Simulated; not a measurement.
# AlH6NSSi2: one molecule under many settings

Aim: run AlH6NSSi2 under a spread of inputs, and see what each costs and gives.

Program: an electronic-structure code, Gaussian basis. Level of theory: the settings change from run to run. These are calculated values, not measurements.

### 1 The molecule

An earlier PBE0-D4 in a triple-zeta def2 set relaxation fixed the geometry.

11 atoms, charge 0, spin multiplicity 1.

Atoms are counted from 1 here; the program's logs count them from 0.

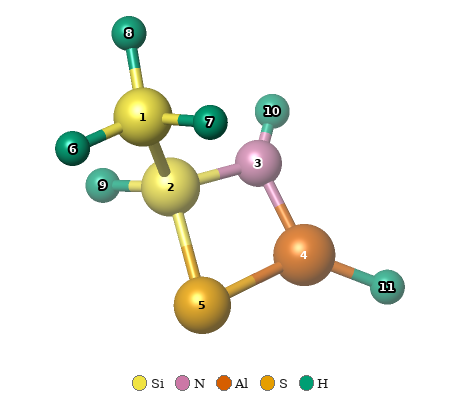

The geometry (silicon yellow, nitrogen pink, aluminium orange, sulfur amber, hydrogen teal); atoms are numbered from 1 in the order of the file.

### 2 revPBE/aug-cc-pVTZ

This run has multiplicity 3, restricted open-shell orbitals, a grid of angular degree 11, high accuracy.

in.yaml reads:

```yaml
crystal:
  periodic: [false, false, false]
  atoms:
    - {symbol: Si, position_ang: [-1.724931, -0.054024, 1.110298]}
    - {symbol: Si, position_ang: [0.389641, 0.601426, 0.349885]}
    - {symbol: N, position_ang: [1.380447, -0.698098, -0.235007]}
    - {symbol: Al, position_ang: [1.451058, -0.159451, -1.931441]}
    - {symbol: S, position_ang: [0.232609, 1.618024, -1.550666]}
    - {symbol: H, position_ang: [-2.567428, 1.134581, 1.414039]}
    - {symbol: H, position_ang: [-2.393895, -0.871434, 0.062150]}
    - {symbol: H, position_ang: [-1.611891, -0.875204, 2.349721]}
    - {symbol: H, position_ang: [1.063410, 1.469247, 1.358329]}
    - {symbol: H, position_ang: [1.721231, -1.468779, 0.313775]}
    - {symbol: H, position_ang: [2.125248, -0.753289, -3.220483]}
basis:
  gaussian: {orbitals: aug-cc-pVTZ, final_grid: {core_spheres: 5, valence_spheres: 4, degree: 11}}
magnetization: {spin_polarized: false, initial_magnetization: 2}
hamiltonian: {xc: {name: revPBE}}
accuracy: high
output: {forces: true}
```

Command:

```bash
dft run in.yaml --threads 4 --pin off --events-out ev --progress --plain --max-ram 10444MiB
```

Output, shortened:

```text
Functional definition: revPBE
  name "revPBE"
  cite "Zhang & Yang, Phys. Rev. Lett. 80, 890 (1998) doi:10.1103/PhysRevLett.80.890"
  cite "Perdew, Burke & Ernzerhof, Phys. Rev. Lett. 77, 3865 (1996) doi:10.1103/PhysRevLett.77.3865"
[...]
5801 factors; integrals over basis functions are off by at most 3.5e-9 eV
[...]
mean field -34768.52922535 eV, -1277.7198820759 hartree, gradient 4.4e-8 eV, S^2 2.000000; 12 other end points of the search recorded, 0 dependent functions left out
[...]
reference -34768.52923559 eV, -1277.7198824524 hartree; 36, 34 occupied and 348, 350 virtual orbitals, 5801 factors
Total energy: -34768.52923559 eV, -1277.7198824524 hartree
Atom 0 at    -1.724931    -0.054024     1.110298 Å, force    -0.271640    -0.339078     0.369067 eV/Å
Atom 1 at     0.389641     0.601426     0.349885 Å, force    -0.034733     0.307570     1.158271 eV/Å
Atom 2 at     1.380447    -0.698098    -0.235007 Å, force     0.206095    -0.579241     0.237540 eV/Å
Atom 3 at     1.451058    -0.159451    -1.931441 Å, force     0.466136    -0.457103    -1.564456 eV/Å
Atom 4 at     0.232609     1.618024    -1.550666 Å, force    -0.255137     0.928824    -1.023011 eV/Å
Atom 5 at    -2.567428     1.134581     1.414039 Å, force    -0.183263     0.378695     0.135143 eV/Å
Atom 6 at    -2.393895    -0.871434     0.062150 Å, force     0.105411    -0.058951    -0.287216 eV/Å
Atom 7 at    -1.611891    -0.875204     2.349721 Å, force    -0.076675    -0.148863     0.342462 eV/Å
Atom 8 at     1.063410     1.469247     1.358329 Å, force    -0.135564     0.115176     0.442064 eV/Å
Atom 9 at     1.721231    -1.468779     0.313775 Å, force     0.062239    -0.184569     0.343409 eV/Å
Atom 10 at     2.125248    -0.753289    -3.220483 Å, force     0.117131     0.037540    -0.153274 eV/Å
Dipole moment:     0.060218    -0.211091     0.053968 e Å
```

Wall time 1.9 min (4 threads of INTEL XEON PLATINUM 8581C at 2.10GHz, shared host); peak memory 5.8 GiB.

Largest force 1.695 eV/Å, dipole 1.09 D.

### 3 B3LYP/aug-cc-pVTZ

Set apart from the defaults: high accuracy, the search for lower states set to light.

in.yaml, as its differences from that of step 2:

```diff
@@ -15,6 +15,6 @@
 basis:
-  gaussian: {orbitals: aug-cc-pVTZ, final_grid: {core_spheres: 5, valence_spheres: 4, degree: 11}}
-magnetization: {spin_polarized: false, initial_magnetization: 2}
-hamiltonian: {xc: {name: revPBE}}
+  gaussian: {orbitals: aug-cc-pVTZ}
+hamiltonian: {xc: {name: B3LYP}}
 accuracy: high
+scf: {lower_state_search: light}
 output: {forces: true}
```

Launched as before.

Output, shortened:

```text
Functional definition: B3LYP
  name "B3LYP"
  cite "Stephens, Devlin, Chabalowski & Frisch, J. Phys. Chem. 98, 11623 (1994) doi:10.1021/j100096a001"
  cite "Becke, Phys. Rev. A 38, 3098 (1988) doi:10.1103/PhysRevA.38.3098"
  cite "Lee, Yang & Parr, Phys. Rev. B 37, 785 (1988) doi:10.1103/PhysRevB.37.785"
  cite "Vosko, Wilk & Nusair, Can. J. Phys. 58, 1200 (1980) doi:10.1139/p80-159"
[...]
5801 factors; integrals over basis functions are off by at most 3.5e-9 eV
[...]
mean field -34782.68769909 eV, -1278.2401963890 hartree, gradient 5.8e-8 eV, S^2 0.000000; 0 other end points of the search recorded, 0 dependent functions left out
[...]
reference -34782.68776023 eV, -1278.2401986358 hartree; 35, 35 occupied and 349, 349 virtual orbitals, 5801 factors
Total energy: -34782.68776023 eV, -1278.2401986358 hartree
Atom 0 at    -1.724931    -0.054024     1.110298 Å, force    -0.166425    -0.044430     0.089740 eV/Å
Atom 1 at     0.389641     0.601426     0.349885 Å, force    -0.112276     0.166728     0.503432 eV/Å
Atom 2 at     1.380447    -0.698098    -0.235007 Å, force     0.150534    -0.223491     0.053072 eV/Å
Atom 3 at     1.451058    -0.159451    -1.931441 Å, force     0.237721    -0.190985    -0.428875 eV/Å
Atom 4 at     0.232609     1.618024    -1.550666 Å, force    -0.091249     0.298235    -0.260128 eV/Å
Atom 5 at    -2.567428     1.134581     1.414039 Å, force     0.006585    -0.037075    -0.001683 eV/Å
Atom 6 at    -2.393895    -0.871434     0.062150 Å, force     0.003038     0.018433     0.036077 eV/Å
Atom 7 at    -1.611891    -0.875204     2.349721 Å, force    -0.016149     0.016434    -0.026117 eV/Å
Atom 8 at     1.063410     1.469247     1.358329 Å, force    -0.002943    -0.012680    -0.006972 eV/Å
Atom 9 at     1.721231    -1.468779     0.313775 Å, force     0.016030    -0.013530    -0.007528 eV/Å
Atom 10 at     2.125248    -0.753289    -3.220483 Å, force    -0.024865     0.022361     0.048981 eV/Å
Dipole moment:     0.270510    -0.393347     0.072313 e Å
```

Run time: 50 s. Hardware: 4 threads of INTEL XEON PLATINUM 8581C at 2.10GHz, shared host; peak memory 5.5 GiB.

Largest force 0.542 eV/Å, dipole 2.32 D.

### 4 r2SCANh/pcseg-2

Set apart from the defaults: charge +1, multiplicity 2, coordinates scaled by 1.12, high accuracy.

in.yaml reads:

```yaml
crystal:
  periodic: [false, false, false]
  atoms:
    - {symbol: Si, position_ang: [-1.931923, -0.060507, 1.243533]}
    - {symbol: Si, position_ang: [0.436398, 0.673597, 0.391871]}
    - {symbol: N, position_ang: [1.546101, -0.781870, -0.263207]}
    - {symbol: Al, position_ang: [1.625185, -0.178585, -2.163214]}
    - {symbol: S, position_ang: [0.260522, 1.812187, -1.736746]}
    - {symbol: H, position_ang: [-2.875519, 1.270730, 1.583724]}
    - {symbol: H, position_ang: [-2.681162, -0.976006, 0.069608]}
    - {symbol: H, position_ang: [-1.805318, -0.980228, 2.631688]}
    - {symbol: H, position_ang: [1.191019, 1.645556, 1.521328]}
    - {symbol: H, position_ang: [1.927779, -1.645032, 0.351428]}
    - {symbol: H, position_ang: [2.380278, -0.843683, -3.606941]}
basis:
  gaussian: {orbitals: pcseg-2}
total_charge: 1
magnetization: {spin_polarized: true, initial_magnetization: 1}
hamiltonian: {xc: {name: r2SCANh}}
accuracy: high
output: {forces: true}
```

Launched as before.

Output, shortened:

```text
Functional definition: r2SCANh
  name "r2SCANh"
  cite "Bursch, Neugebauer, Ehlert & Grimme, J. Chem. Phys. 156, 134105 (2022) doi:10.1063/5.0086040"
  cite "Furness, Kaplan, Ning, Perdew & Sun, J. Phys. Chem. Lett. 11, 8208 (2020) doi:10.1021/acs.jpclett.0c02405"
  cite "Furness, Kaplan, Ning, Perdew & Sun, J. Phys. Chem. Lett. 11, 9248 (2020) doi:10.1021/acs.jpclett.0c03077"
  parent r2scan
[...]
4529 factors; integrals over basis functions are off by at most 5.8e-8 eV
[...]
mean field -34764.82094973 eV, -1277.5836054607 hartree, gradient 5.3e-8 eV, S^2 0.771956; 3 other end points of the search recorded, 0 dependent functions left out
[...]
reference -34764.82095651 eV, -1277.5836057097 hartree; 35, 34 occupied and 215, 216 virtual orbitals, 4529 factors
Total energy: -34764.82095651 eV, -1277.5836057097 hartree
[...]
Atom 1 at     0.436398     0.673597     0.391871 Å, force     0.202941     0.441130     0.047415 eV/Å
Atom 2 at     1.546101    -0.781870    -0.263207 Å, force    -0.298322     0.146152     0.746201 eV/Å
Atom 3 at     1.625185    -0.178585    -2.163214 Å, force    -0.305239     0.463422    -0.142250 eV/Å
Atom 4 at     0.260522     1.812187    -1.736746 Å, force     1.712223    -3.230544     1.530840 eV/Å
Atom 5 at    -2.875519     1.270730     1.583724 Å, force     1.567577    -1.691825    -0.585701 eV/Å
Atom 6 at    -2.681162    -0.976006     0.069608 Å, force     1.225745     1.325973     1.525491 eV/Å
Atom 7 at    -1.805318    -0.980228     2.631688 Å, force     0.054733     1.323559    -1.987637 eV/Å
Atom 8 at     1.191019     1.645556     1.521328 Å, force    -0.786089    -1.495360    -1.616474 eV/Å
Atom 9 at     1.927779    -1.645032     0.351428 Å, force    -1.147042     2.652552    -1.826330 eV/Å
Atom 10 at     2.380278    -0.843683    -3.606941 Å, force    -0.888530     0.750412     1.827360 eV/Å
Dipole moment:     0.638507    -0.685791     0.058820 e Å
```

Wall time 61 s (4 threads of INTEL XEON PLATINUM 8581C at 2.10GHz, shared host); peak memory 2.4 GiB.

Largest force 3.964 eV/Å, ⟨S²⟩ 0.772.

### 5 r2SCAN/def2-TZVPP

Set apart from the defaults: unrestricted orbitals, D3(BJ) dispersion, relativity set to none.

in.yaml reads:

```yaml
crystal:
  periodic: [false, false, false]
  atoms:
    - {symbol: Si, position_ang: [-1.724931, -0.054024, 1.110298]}
    - {symbol: Si, position_ang: [0.389641, 0.601426, 0.349885]}
    - {symbol: N, position_ang: [1.380447, -0.698098, -0.235007]}
    - {symbol: Al, position_ang: [1.451058, -0.159451, -1.931441]}
    - {symbol: S, position_ang: [0.232609, 1.618024, -1.550666]}
    - {symbol: H, position_ang: [-2.567428, 1.134581, 1.414039]}
    - {symbol: H, position_ang: [-2.393895, -0.871434, 0.062150]}
    - {symbol: H, position_ang: [-1.611891, -0.875204, 2.349721]}
    - {symbol: H, position_ang: [1.063410, 1.469247, 1.358329]}
    - {symbol: H, position_ang: [1.721231, -1.468779, 0.313775]}
    - {symbol: H, position_ang: [2.125248, -0.753289, -3.220483]}
basis:
  gaussian: {orbitals: def2-TZVPP}
magnetization: {spin_polarized: true, initial_magnetization: 0}
hamiltonian: {xc: {name: r2SCAN}, dispersion: d3bj, pseudopotentials: {relativity: none}}
output: {forces: true}
```

The command is unchanged.

Output, shortened:

```text
Warning: the engine holds no damping parameters fitted to this dispersion correction and functional, so the run takes those fitted to r2scan beside the three-body term, which d3bj leaves out (hamiltonian.dispersion, under Limitations)
Functional definition: r2SCAN
  name "r2SCAN"
  cite "Furness, Kaplan, Ning, Perdew & Sun, J. Phys. Chem. Lett. 11, 8208 (2020) doi:10.1021/acs.jpclett.0c02405"
  cite "Furness, Kaplan, Ning, Perdew & Sun, J. Phys. Chem. Lett. 11, 9248 (2020) doi:10.1021/acs.jpclett.0c03077"
  parent r2scan
[...]
1638 factors; their error is unknown
[...]
mean field -34776.64423122 eV, -1278.0181030412 hartree, gradient 6.5e-6 eV, S^2 0.000000; 0 other end points of the search recorded, 0 dependent functions left out
[...]
reference -34776.64425119 eV, -1278.0181037750 hartree; 35, 35 occupied and 248, 248 virtual orbitals, 1638 factors
Total energy: -34776.74288463 eV, -1278.0217284871 hartree
Atom 0 at    -1.724931    -0.054024     1.110298 Å, force    -0.024315    -0.001763     0.016757 eV/Å
Atom 1 at     0.389641     0.601426     0.349885 Å, force    -0.017101     0.013949     0.051625 eV/Å
Atom 2 at     1.380447    -0.698098    -0.235007 Å, force     0.049737    -0.055880     0.000498 eV/Å
Atom 3 at     1.451058    -0.159451    -1.931441 Å, force     0.021748    -0.016872    -0.059559 eV/Å
Atom 4 at     0.232609     1.618024    -1.550666 Å, force    -0.033108     0.086470    -0.060724 eV/Å
Atom 5 at    -2.567428     1.134581     1.414039 Å, force     0.006793    -0.026326    -0.001903 eV/Å
Atom 6 at    -2.393895    -0.871434     0.062150 Å, force     0.008855     0.014478     0.020422 eV/Å
Atom 7 at    -1.611891    -0.875204     2.349721 Å, force    -0.009422     0.012901    -0.020375 eV/Å
Atom 8 at     1.063410     1.469247     1.358329 Å, force    -0.002049    -0.004933    -0.003800 eV/Å
Atom 9 at     1.721231    -1.468779     0.313775 Å, force     0.008703    -0.029880     0.032408 eV/Å
Atom 10 at     2.125248    -0.753289    -3.220483 Å, force    -0.009840     0.007857     0.024650 eV/Å
Dipole moment:     0.274190    -0.400445     0.077147 e Å
```

Wall time 7 s (4 threads of INTEL XEON PLATINUM 8581C at 2.10GHz, shared host); peak memory 0.64 GiB.

Largest force 0.111 eV/Å, dipole 2.36 D, ⟨S²⟩ 0.000.

[end of part 1 of 2]

Hardware used for the timed runs behind this: 4 threads of Intel Xeon Platinum 8581C. The machines were shared with other jobs. The program was a development build.
